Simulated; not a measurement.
# Magnetic order in a calculation of NaNiO₂

NaNiO₂, monoclinic, space group P2₁/c (No. 14). Collinear spins, PBE+U. Arrows show the moments; their direction in space is only a way to draw them. Other atoms are drawn small. Thin lines mark a cell that repeats in the calculation.

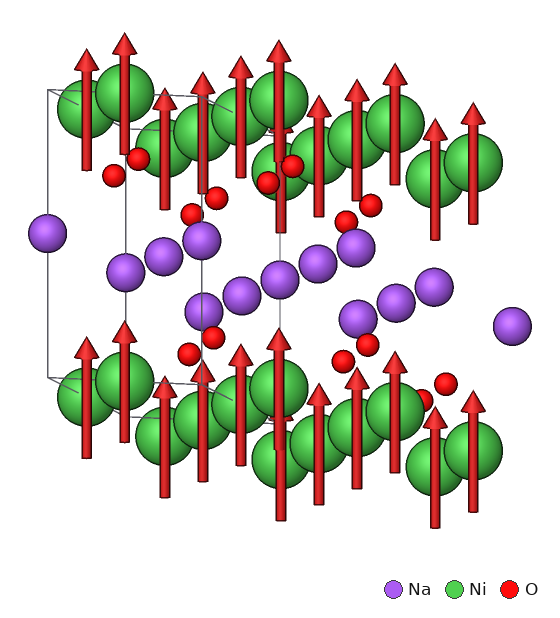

The Ni atoms carry 0.95 μB each, as the program attributes them to the atoms. All Ni moments point the same way: the order is ferromagnetic. One run doesn't tell whether another order has a lower energy.

Measured cost: 2.3 min on 4 threads of Arm Neoverse V1, shared host (SCF, PBE+U, spin-polarised, NaNiO2, 8 atoms, k-mesh 6×10×6, cutoff 420 eV).
